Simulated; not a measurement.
# TiO₂: does the functional matter for S of holes?

TiO₂ in the monoclinic space group C2/m, with a = 14.116 Å, b = 2.948 Å, c = 4.710 Å and β = 91.3°. The same cell, computed in the unnamed code with PBEsol and r²SCAN; rigid bands, constant relaxation time.

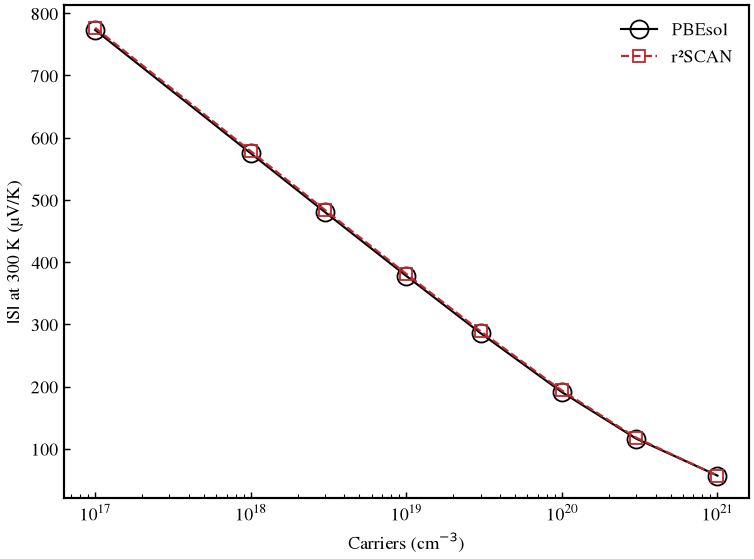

| functional | gap (eV) | |S| at 10²⁰ cm⁻³ (µV/K) |
| --- | --- | --- |
| PBEsol | 2.27 | 191 |
| r²SCAN | 2.66 | 194 |

The gap ranges from 2.27 to 2.66 eV, but |S| of holes at 10²⁰ cm⁻³ differs by only 3 µV/K: with one kind of carrier S depends on the shape of its own band edge, not on the gap. TiO₂ usually takes another structure.

Measured cost of this study's runs, whether or not they are used above (unnamed code, TiO2, 9 atoms, cutoff 600 eV), all on 4 threads of Arm Neoverse V2, shared host:

| run | level | k-mesh | dense mesh | runs | wall time |
| --- | --- | --- | --- | --- | --- |
| SCF | PBEsol | 6×4×6 | – | 1 | 13 s |
| cell relaxation | PBEsol | 8×6×8 | – | 2 | 63 s to 4.8 min each |
| SCF, dense-mesh levels and bands, from a saved state | PBEsol | 8×6×8 | 8×6×8 | 1 | 34 s |
| SCF and states at listed k-points, from a saved state | PBEsol | 8×6×8 | – | 3 | 19 to 44 s each |
| SCF | r2SCAN | 8×6×8 | – | 1 | 41 s |
| SCF, dense-mesh levels and bands, from a saved state | r2SCAN | 8×6×8 | 8×6×8 | 1 | 49 s |
| SCF and states at listed k-points, from a saved state | r2SCAN | 8×6×8 | – | 3 | 28 to 60 s each |

Each time is that of one step. Some steps read the files of earlier runs, which need not all be listed here.
